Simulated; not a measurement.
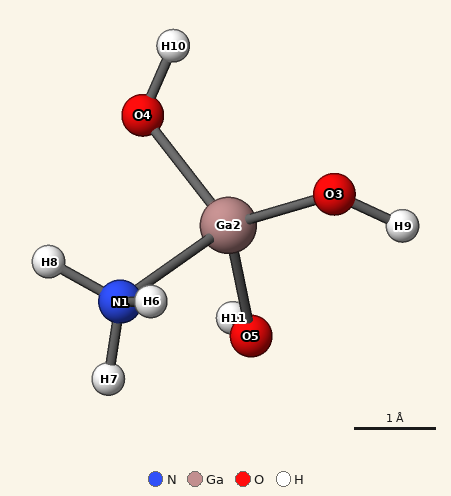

*The starting structure (ball-and-stick view, seen at a tilt; atoms are numbered from 1 in the order of the input). Sticks mark near contacts.*

**Molecular dynamics of GaNH₆O₃ (part 1 of 2)**

- system: GaNH₆O₃, SMILES [NH3+][Ga-]([OH])([OH])[OH]
- method: RKS r2SCAN/def2-SVP

The geometry comes from this level: PBE0-D4/def2-TZVP. Figures and captions count atoms from 1; the log counts them from 0 in places.

The input
```yaml
crystal:
  periodic: [false, false, false]
  atoms:
    - {symbol: N, position_ang: [-1.248824, 0.558758, 0.659772]}
    - {symbol: Ga, position_ang: [0.466053, -0.211888, -0.239793]}
    - {symbol: O, position_ang: [1.649989, 0.120669, 1.088474]}
    - {symbol: O, position_ang: [0.519570, 0.855909, -1.700392]}
    - {symbol: O, position_ang: [-0.085625, -1.920845, -0.467278]}
    - {symbol: H, position_ang: [-1.015612, 0.934486, 1.572215]}
    - {symbol: H, position_ang: [-1.937092, -0.178179, 0.766411]}
    - {symbol: H, position_ang: [-1.634831, 1.296996, 0.081729]}
    - {symbol: H, position_ang: [2.082003, -0.674136, 1.404983]}
    - {symbol: H, position_ang: [1.334144, 1.357398, -1.760527]}
    - {symbol: H, position_ang: [-0.064476, -2.196268, -1.384995]}
basis:
  gaussian: {orbitals: def2-SVP}
hamiltonian: {xc: {name: r2SCAN}}
md: {timestep: 1 fs, n_steps: 30, ensemble: nve, temperature: 700, initial_velocities: maxwell_boltzmann, seed: 165}
```

Machine: 4 threads of Intel Xeon, 15 GiB of memory available, shared host.

Launch command:
```bash
dft run in.yaml --threads 4 --pin off --events-out ev --progress --plain --max-ram 10444MiB
```

The program's output
```
Functional definition: r2SCAN
  name "r2SCAN"
  cite "Furness, Kaplan, Ning, Perdew & Sun, J. Phys. Chem. Lett. 11, 8208 (2020) doi:10.1021/acs.jpclett.0c02405"
  cite "Furness, Kaplan, Ning, Perdew & Sun, J. Phys. Chem. Lett. 11, 9248 (2020) doi:10.1021/acs.jpclett.0c03077"
  parent r2scan
  parameter k0 = 0.174
  parameter k1 = 0.065
  parameter a1 = 4.9479
  exchange = r2scan_x(k0 = k0, k1 = k1, a1 = a1)
  correlation = r2scan_c
1304 factors; their error is unknown
mean field evaluation 1: about -60074.8490 eV, gradient 1.0e2 eV
mean field evaluation 2: about -60031.6511 eV, gradient 1.8e2 eV
mean field evaluation 4: about -60093.3302 eV, gradient 9.8e0 eV
mean field evaluation 8: about -60093.4632 eV, gradient 1.7e-1 eV
mean field -60093.46328137 eV, -2208.3940427779 hartree, gradient 7.2e-5 eV, S^2 0.000000; 0 other end points of the search recorded, 0 dependent functions left out
the calculation of the forces begins
reference -60093.46329398 eV, -2208.3940432412 hartree; 34, 34 occupied and 84, 84 virtual orbitals, 1304 factors
md step     0: t =     0.00 fs  T =   700.0 K  F+E_penalty+E_count = -60093.46328137 eV  E_kin = 0.814338 eV  conserved = -60092.64894338 eV  (26 SCF iters)
these checks for a lower state are left out or cut short: starts, cluster_reference, orbital_swaps, neighbouring_geometries, increment
1304 factors; their error is unknown
mean field evaluation 16: about -60093.4265 eV, gradient 4.1e0 eV
mean field -60093.41773971 eV, -2208.3923691528 hartree, gradient 1.4e-5 eV, S^2 0.000000; 0 other end points of the search recorded, 0 dependent functions left out
the calculation of the forces begins
reference -60093.41775233 eV, -2208.3923696167 hartree; 34, 34 occupied and 84, 84 virtual orbitals, 1304 factors
md step     1: t =     1.00 fs  T =   663.1 K  F+E_penalty+E_count = -60093.41773971 eV  E_kin = 0.771440 eV  conserved = -60092.64629976 eV  (30 SCF iters)
[... from here on the SCF iterations and repeated set-up lines of each step are left out, up to the last step ...]
md step     2: t =     2.00 fs  T =   583.9 K  F+E_penalty+E_count = -60093.32047921 eV  E_kin = 0.679299 eV  conserved = -60092.64118071 eV  (30 SCF iters)
md step     3: t =     3.00 fs  T =   522.3 K  F+E_penalty+E_count = -60093.24874951 eV  E_kin = 0.607576 eV  conserved = -60092.64117399 eV  (30 SCF iters)
md step     4: t =     4.00 fs  T =   487.5 K  F+E_penalty+E_count = -60093.20976412 eV  E_kin = 0.567091 eV  conserved = -60092.64267287 eV  (30 SCF iters)
md step     5: t =     5.00 fs  T =   459.4 K  F+E_penalty+E_count = -60093.17857983 eV  E_kin = 0.534495 eV  conserved = -60092.64408494 eV  (30 SCF iters)
md step     6: t =     6.00 fs  T =   418.7 K  F+E_penalty+E_count = -60093.13116890 eV  E_kin = 0.487050 eV  conserved = -60092.64411934 eV  (30 SCF iters)
md step     7: t =     7.00 fs  T =   368.3 K  F+E_penalty+E_count = -60093.06918743 eV  E_kin = 0.428503 eV  conserved = -60092.64068414 eV  (30 SCF iters)
md step     8: t =     8.00 fs  T =   343.6 K  F+E_penalty+E_count = -60093.03929514 eV  E_kin = 0.399685 eV  conserved = -60092.63960986 eV  (30 SCF iters)
md step     9: t =     9.00 fs  T =   353.9 K  F+E_penalty+E_count = -60093.05494719 eV  E_kin = 0.411700 eV  conserved = -60092.64324702 eV  (30 SCF iters)
md step    10: t =    10.00 fs  T =   365.5 K  F+E_penalty+E_count = -60093.06939628 eV  E_kin = 0.425224 eV  conserved = -60092.64417182 eV  (30 SCF iters)
md step    11: t =    11.00 fs  T =   360.9 K  F+E_penalty+E_count = -60093.06366333 eV  E_kin = 0.419808 eV  conserved = -60092.64385545 eV  (30 SCF iters)
md step    12: t =    12.00 fs  T =   342.7 K  F+E_penalty+E_count = -60093.04153755 eV  E_kin = 0.398696 eV  conserved = -60092.64284115 eV  (30 SCF iters)
md step    13: t =    13.00 fs  T =   325.1 K  F+E_penalty+E_count = -60093.01925981 eV  E_kin = 0.378226 eV  conserved = -60092.64103355 eV  (30 SCF iters)
md step    14: t =    14.00 fs  T =   326.6 K  F+E_penalty+E_count = -60093.02145781 eV  E_kin = 0.379926 eV  conserved = -60092.64153140 eV  (30 SCF iters)
md step    15: t =    15.00 fs  T =   340.6 K  F+E_penalty+E_count = -60093.04029089 eV  E_kin = 0.396181 eV  conserved = -60092.64410965 eV  (30 SCF iters)
md step    16: t =    16.00 fs  T =   340.0 K  F+E_penalty+E_count = -60093.04007814 eV  E_kin = 0.395580 eV  conserved = -60092.64449809 eV  (30 SCF iters)
md step    17: t =    17.00 fs  T =   323.9 K  F+E_penalty+E_count = -60093.01801398 eV  E_kin = 0.376761 eV  conserved = -60092.64125254 eV  (29 SCF iters)
md step    18: t =    18.00 fs  T =   326.2 K  F+E_penalty+E_count = -60093.01973045 eV  E_kin = 0.379441 eV  conserved = -60092.64028936 eV  (30 SCF iters)
md step    19: t =    19.00 fs  T =   357.5 K  F+E_penalty+E_count = -60093.05944039 eV  E_kin = 0.415896 eV  conserved = -60092.64354454 eV  (30 SCF iters)
md step    20: t =    20.00 fs  T =   384.2 K  F+E_penalty+E_count = -60093.09228567 eV  E_kin = 0.446990 eV  conserved = -60092.64529545 eV  (30 SCF iters)
md step    21: t =    21.00 fs  T =   385.7 K  F+E_penalty+E_count = -60093.09177614 eV  E_kin = 0.448706 eV  conserved = -60092.64306983 eV  (30 SCF iters)
md step    22: t =    22.00 fs  T =   384.4 K  F+E_penalty+E_count = -60093.08775023 eV  E_kin = 0.447134 eV  conserved = -60092.64061576 eV  (29 SCF iters)
md step    23: t =    23.00 fs  T =   407.4 K  F+E_penalty+E_count = -60093.11516763 eV  E_kin = 0.473909 eV  conserved = -60092.64125817 eV  (30 SCF iters)
md step    24: t =    24.00 fs  T =   444.9 K  F+E_penalty+E_count = -60093.16243959 eV  E_kin = 0.517554 eV  conserved = -60092.64488578 eV  (30 SCF iters)
md step    25: t =    25.00 fs  T =   455.9 K  F+E_penalty+E_count = -60093.17672524 eV  E_kin = 0.530382 eV  conserved = -60092.64634306 eV  (30 SCF iters)
md step    26: t =    26.00 fs  T =   430.0 K  F+E_penalty+E_count = -60093.14185037 eV  E_kin = 0.500224 eV  conserved = -60092.64162650 eV  (30 SCF iters)
md step    27: t =    27.00 fs  T =   415.8 K  F+E_penalty+E_count = -60093.12333626 eV  E_kin = 0.483736 eV  conserved = -60092.63960073 eV  (30 SCF iters)
md step    28: t =    28.00 fs  T =   433.3 K  F+E_penalty+E_count = -60093.14821963 eV  E_kin = 0.504030 eV  conserved = -60092.64418992 eV  (30 SCF iters)
md step    29: t =    29.00 fs  T =   437.8 K  F+E_penalty+E_count = -60093.15470784 eV  E_kin = 0.509315 eV  conserved = -60092.64539274 eV  (30 SCF iters)
these checks for a lower state are left out or cut short: starts, cluster_reference, orbital_swaps, neighbouring_geometries, increment
1304 factors; their error is unknown
mean field -60093.11943243 eV, -2208.3814065626 hartree, gradient 1.2e-5 eV, S^2 0.000000; 0 other end points of the search recorded, 0 dependent functions left out
the calculation of the forces begins
reference -60093.11944476 eV, -2208.3814070155 hartree; 34, 34 occupied and 84, 84 virtual orbitals, 1304 factors
1304 factors; their error is unknown
mean field evaluation 256: about -60093.1723 eV, gradient 1.0e-1 eV
mean field -60093.11943243 eV, -2208.3814065626 hartree, gradient 1.2e-5 eV, S^2 0.000000; 1 other end points of the search recorded, 0 dependent functions left out
the calculation of the forces begins
reference -60093.11944476 eV, -2208.3814070155 hartree; 34, 34 occupied and 84, 84 virtual orbitals, 1304 factors
md step    30: t =    30.00 fs  T =   409.6 K  F+E_penalty+E_count = -60093.11943243 eV  E_kin = 0.476520 eV  conserved = -60092.64291276 eV  (30 SCF iters)
```

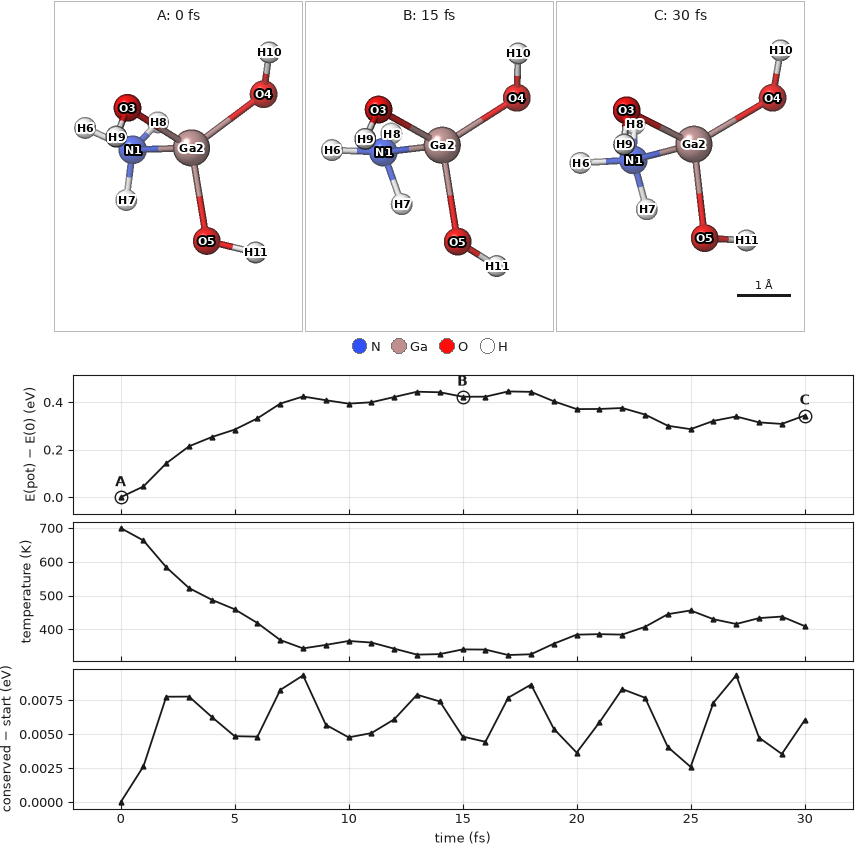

*Frames of the molecular dynamics (ball-and-stick, seen at a tilt) above the curves, on which the letters mark them.*

The trajectory kept here has 31 frames over 30 fs. The temperature starts at 700 K, ranges from 324 to 700 K and averages 392 K over the second half. The potential energy ends 0.344 eV above its first value. The conserved quantity stays within 0.0093 eV. After an unweighted best fit of the last frame on the first, the root-mean-square displacement is 0.34 Å, and H11 has moved furthest (0.64 Å).

```
Total energy: -60093.11944476 eV, -2208.3814070155 hartree
Atom 0 at    -1.309978     0.382220     0.686778 Å, force     0.157815     2.005557     1.342153 eV/Å
Atom 1 at     0.496392    -0.153332    -0.248467 Å, force     0.597581     0.586734     0.465875 eV/Å
Atom 2 at     1.652827     0.068506     1.148520 Å, force     0.169144    -0.906221    -0.239646 eV/Å
Atom 3 at     0.570012     0.742173    -1.827175 Å, force     0.134533     0.212635     0.222075 eV/Å
Atom 4 at    -0.158484    -1.831038    -0.393152 Å, force    -0.396059    -0.000281    -0.944367 eV/Å
Atom 5 at    -1.223428     0.311366     1.721617 Å, force     0.304528    -0.090116    -0.692753 eV/Å
Atom 6 at    -1.903586    -0.388935     0.428258 Å, force    -0.653261    -0.281879    -0.415529 eV/Å
Atom 7 at    -1.736931     1.332579     0.548728 Å, force     0.165439    -1.247562    -0.251906 eV/Å
Atom 8 at     2.039708    -0.826798     1.306733 Å, force    -0.299880     0.942845    -0.083091 eV/Å
Atom 9 at     1.256794     1.420487    -1.962793 Å, force    -0.336958    -0.476573     0.308058 eV/Å
Atom 10 at    -0.606391    -1.697852    -1.255283 Å, force     0.157118    -0.745139     0.289132 eV/Å
Dipole moment:    -0.741086     0.397906     0.288072 e Å
```

Trajectory as extended XYZ (Å, eV, eV/Å), 31 frames, from step=0 to step=30
```
11
Properties=species:S:1:pos:R:3:forces:R:3 step=0 time_fs=0.0 energy=-60093.46328 temperature=700.0
N    -1.2488    0.5588    0.6598    0.2952  -0.1327  -0.1556
Ga    0.4661   -0.2119   -0.2398    0.0872  -0.0395  -0.0453
O     1.6500    0.1207    1.0885   -0.2018   0.3089  -0.1030
O     0.5196    0.8559   -1.7004   -0.3363  -0.1716   0.0475
O    -0.0856   -1.9208   -0.4673   -0.0425   0.1259   0.3600
H    -1.0156    0.9345    1.5722    0.0715   0.1200   0.2944
H    -1.9371   -0.1782    0.7664   -0.2237  -0.2338   0.0341
H    -1.6348    1.2970    0.0817   -0.1254   0.2385  -0.1824
H     2.0820   -0.6741    1.4050    0.1453  -0.2914   0.0787
H     1.3341    1.3574   -1.7605    0.2976   0.1480  -0.0028
H    -0.0645   -2.1963   -1.3850    0.0329  -0.0725  -0.3258
11
Properties=species:S:1:pos:R:3:forces:R:3 step=1 time_fs=1.0 energy=-60093.41774 temperature=663.1
N    -1.2448    0.5546    0.6542   -0.0963   1.0585   0.3713
Ga    0.4677   -0.2078   -0.2390   -0.0082  -0.2570  -0.1722
O     1.6485    0.1170    1.0874   -0.6321   1.1670  -0.4015
O     0.5199    0.8492   -1.7018   -0.6236  -0.3205   0.0116
O    -0.0883   -1.9222   -0.4685   -0.0356   0.0258  -0.0633
H    -1.0491    0.9077    1.6080    0.0619  -0.1157  -0.5450
H    -1.9116   -0.2007    0.7678   -0.3466  -0.2679  -0.1643
H    -1.6789    1.3325    0.1120    0.3435  -0.7402   0.3699
H     2.0744   -0.6572    1.4087    0.6223  -1.1507   0.4282
H     1.3284    1.3481   -1.7481    0.6441   0.3881  -0.0615
H    -0.1094   -2.2302   -1.3872    0.0707   0.2126   0.2268
11
Properties=species:S:1:pos:R:3:forces:R:3 step=2 time_fs=2.0 energy=-60093.32048 temperature=583.9
N    -1.2409    0.5512    0.6490   -0.6528   1.7185   1.0004
Ga    0.4694   -0.2037   -0.2383   -0.0942  -0.4811  -0.2872
O     1.6466    0.1141    1.0862   -0.6859   1.3721  -0.4250
O     0.5198    0.8423   -1.7031   -0.5482  -0.2373  -0.0639
O    -0.0911   -1.9236   -0.4697   -0.0701  -0.0918  -0.4364
H    -1.0820    0.8798    1.6385    0.1399  -0.2451  -1.1892
H    -1.8894   -0.2257    0.7676   -0.3134  -0.1260  -0.3661
H    -1.7196    1.3609    0.1457    0.7249  -1.4589   0.6268
H     2.0728   -0.6512    1.4165    0.7294  -1.3473   0.5098
H     1.3287    1.3425   -1.7362    0.6211   0.3972  -0.0866
H    -0.1537   -2.2621   -1.3872    0.1491   0.4997   0.7173
11
Properties=species:S:1:pos:R:3:forces:R:3 step=3 time_fs=3.0 energy=-60093.24875 temperature=522.3
N    -1.2375    0.5490    0.6444   -1.2036   1.7286   1.5491
Ga    0.4711   -0.1997   -0.2376   -0.1752  -0.7143  -0.3902
O     1.6443    0.1120    1.0846   -0.2612   0.7705  -0.0680
O     0.5194    0.8353   -1.7045   -0.1260   0.0692  -0.1601
O    -0.0939   -1.9250   -0.4712   -0.1089  -0.1145  -0.5254
H    -1.1136    0.8495    1.6577    0.2950  -0.2455  -1.4592
H    -1.8703   -0.2519    0.7640   -0.1721   0.1347  -0.5525
H    -1.7534    1.3754    0.1855    0.9132  -1.7650   0.5729
H     2.0782   -0.6582    1.4291    0.3647  -0.7257   0.2198
H     1.3350    1.3408   -1.7252    0.2424   0.1809  -0.0948
H    -0.1966   -2.2892   -1.3803    0.2317   0.6810   0.9083
11
Properties=species:S:1:pos:R:3:forces:R:3 step=4 time_fs=4.0 energy=-60093.20976 temperature=487.5
N    -1.2348    0.5480    0.6409   -1.5622   1.1968   1.8815
Ga    0.4728   -0.1958   -0.2370   -0.2562  -0.9476  -0.4803
O     1.6419    0.1104    1.0831    0.3461  -0.1212   0.4513
O     0.5190    0.8283   -1.7060    0.3985   0.4426  -0.2488
O    -0.0967   -1.9265   -0.4730   -0.1005   0.0242  -0.2536
H    -1.1424    0.8169    1.6629    0.4906  -0.1444  -1.3058
H    -1.8527   -0.2769    0.7550   -0.0149   0.3988  -0.6990
H    -1.7784    1.3729    0.2308    0.8585  -1.6271   0.2692
H     2.0871   -0.6721    1.4439   -0.1813   0.1919  -0.2289
H     1.3437    1.3407   -1.7150   -0.2462  -0.1078  -0.1078
H    -0.2372   -2.3098   -1.3647    0.2675   0.6938   0.7224
11
Properties=species:S:1:pos:R:3:forces:R:3 step=5 time_fs=5.0 energy=-60093.17858 temperature=459.4
N    -1.2333    0.5477    0.6387   -1.5694   0.2562   1.9198
Ga    0.4744   -0.1921   -0.2364   -0.3381  -1.1648  -0.5566
O     1.6397    0.1087    1.0818    0.8074  -0.7669   0.8628
O     0.5187    0.8216   -1.7076    0.7727   0.7174  -0.3151
O    -0.0996   -1.9280   -0.4749   -0.0071   0.3308   0.3306
H    -1.1665    0.7829    1.6556    0.6901   0.0162  -0.7367
H    -1.8354   -0.2980    0.7393    0.0841   0.5619  -0.7848
H    -1.7953    1.3549    0.2786    0.5181  -1.0368  -0.2203
H     2.0942   -0.6841    1.4565   -0.5878   0.8602  -0.5755
H     1.3500    1.3397   -1.7059   -0.5883  -0.3066  -0.1338
H    -0.2753   -2.3238   -1.3423    0.2183   0.5322   0.2095
11
Properties=species:S:1:pos:R:3:forces:R:3 step=6 time_fs=6.0 energy=-60093.13117 temperature=418.7
N    -1.2328    0.5477    0.6378   -1.1661  -0.9058   1.6542
Ga    0.4759   -0.1885   -0.2359   -0.4172  -1.3482  -0.6191
O     1.6379    0.1066    1.0810    0.9761  -0.9514   1.0324
O     0.5190    0.8153   -1.7095    0.8637   0.8042  -0.3588
O    -0.1025   -1.9293   -0.4767    0.1650   0.7241   1.0348
H    -1.1839    0.7491    1.6413    0.8570   0.1821   0.1467
H    -1.8172   -0.3138    0.7162    0.0915   0.5663  -0.7986
H    -1.8072    1.3270    0.3243   -0.0963  -0.0728  -0.7947
H     2.0957   -0.6879    1.4636   -0.7145   1.0569  -0.6935
H     1.3506    1.3357   -1.6981   -0.6478  -0.3273  -0.1682
H    -0.3113   -2.3326   -1.3178    0.0886   0.2721  -0.4351
11
Properties=species:S:1:pos:R:3:forces:R:3 step=7 time_fs=7.0 energy=-60093.06919 temperature=368.3
N    -1.2331    0.5471    0.6380   -0.5432  -1.8634   1.1981
Ga    0.4774   -0.1851   -0.2355   -0.4876  -1.4854  -0.6693
O     1.6368    0.1038    1.0808    0.8234  -0.6414   0.9244
O     0.5197    0.8095   -1.7115    0.6555   0.6896  -0.3891
O    -0.1053   -1.9301   -0.4778    0.3326   1.0258   1.5241
H    -1.1932    0.7170    1.6283    0.9512   0.2854   1.0351
H    -1.7981   -0.3241    0.6853    0.0097   0.4045  -0.7393
H    -1.8200    1.2983    0.3624   -0.7591   0.9134  -1.2576
H     2.0903   -0.6816    1.4640   -0.5341   0.7460  -0.5502
H     1.3451    1.3285   -1.6919   -0.4073  -0.1566  -0.2016
H    -0.3464   -2.3389   -1.2975   -0.0410   0.0822  -0.8747
11
Properties=species:S:1:pos:R:3:forces:R:3 step=8 time_fs=8.0 energy=-60093.03930 temperature=343.6
N    -1.2338    0.5451    0.6391   -0.1751  -2.0162   0.8185
Ga    0.4789   -0.1819   -0.2352   -0.5442  -1.5734  -0.7083
O     1.6361    0.1007    1.0812    0.3896   0.1058   0.5671
O     0.5209    0.8041   -1.7138    0.2387   0.4319  -0.4174
O    -0.1079   -1.9303   -0.4780    0.3725   1.0680   1.5245
H    -1.1933    0.6877    1.6253    0.9343   0.2739   1.4403
H    -1.7790   -0.3306    0.6475   -0.1282   0.1256  -0.6158
H    -1.8400    1.2784    0.3885   -0.9957   1.3260  -1.3774
H     2.0799   -0.6682    1.4592   -0.0836  -0.0122  -0.1707
H     1.3356    1.3199   -1.6877    0.0409   0.1483  -0.2254
H    -0.3819   -2.3444   -1.2855   -0.0492   0.1223  -0.8354
11
Properties=species:S:1:pos:R:3:forces:R:3 step=9 time_fs=9.0 energy=-60093.05495 temperature=353.9
N    -1.2346    0.5418    0.6407   -0.3777  -1.2417   0.7673
Ga    0.4803   -0.1789   -0.2350   -0.5863  -1.6190  -0.7374
O     1.6357    0.0976    1.0820   -0.1452   1.0157   0.1150
O     0.5222    0.7990   -1.7164   -0.1750   0.1694  -0.4502
O    -0.1103   -1.9299   -0.4773    0.2430   0.8634   1.0980
H    -1.1845    0.6609    1.6360    0.7871   0.1615   1.0819
H    -1.7610   -0.3359    0.6037   -0.2578  -0.1566  -0.4436
H    -1.8696    1.2712    0.4014   -0.5376   0.9164  -1.1111
H     2.0686   -0.6549    1.4527    0.4639  -0.9357   0.2983
H     1.3266    1.3127   -1.6855    0.4813   0.4491  -0.2376
H    -0.4179   -2.3487   -1.2816    0.1044   0.3773  -0.3807
```
